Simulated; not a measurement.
# SnI₂O₆F₂: density of states, PBEsol, LDA and r²SCAN

SnI₂O₆F₂ in the monoclinic space group P2₁, a = 5.436 Å, b = 9.910 Å, c = 6.281 Å and β = 105.4°. The same cell was run with PBEsol, LDA and r²SCAN. Each set counts from its own valence-band top. Curves are smoothed (Gaussian, σ = 0.1 eV).

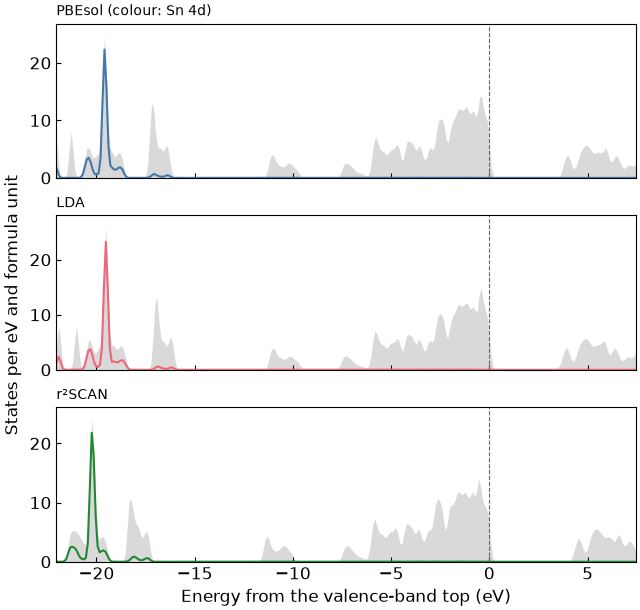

Means are taken over the group of filled bands that holds most of a shell.

| level | gap (eV) | mean energy of filled Sn 4d (eV) | mean energy of filled O 2p (eV) |
| --- | --- | --- | --- |
| PBEsol | 3.52 | −19.63 | −2.12 |
| LDA | 3.46 | −19.57 | −2.11 |
| r²SCAN | 4.12 | −20.31 | −2.18 |

r²SCAN gives the widest gap, 4.12 eV, and LDA the narrowest, 3.46 eV. Counted from the valence-band top, the filled Sn 4d states lie at −19.57 eV on average with LDA and at −20.31 eV with r²SCAN.

The run has no spin–orbit coupling, which matters for I.

Values given without a source come from calculations.

Measured cost of the runs behind these results (SCF, bands and DOS, SnI2O6F2, 22 atoms, k-mesh 4×2×4, dense mesh 8×4×6), all on 4 threads of Arm Neoverse V2, shared host:

| level | cutoff | wall time |
| --- | --- | --- |
| PBEsol | 420 eV | 4.7 min |
| LDA | 420 eV | 4.6 min |
| r2SCAN | 500 eV | 6.7 min |
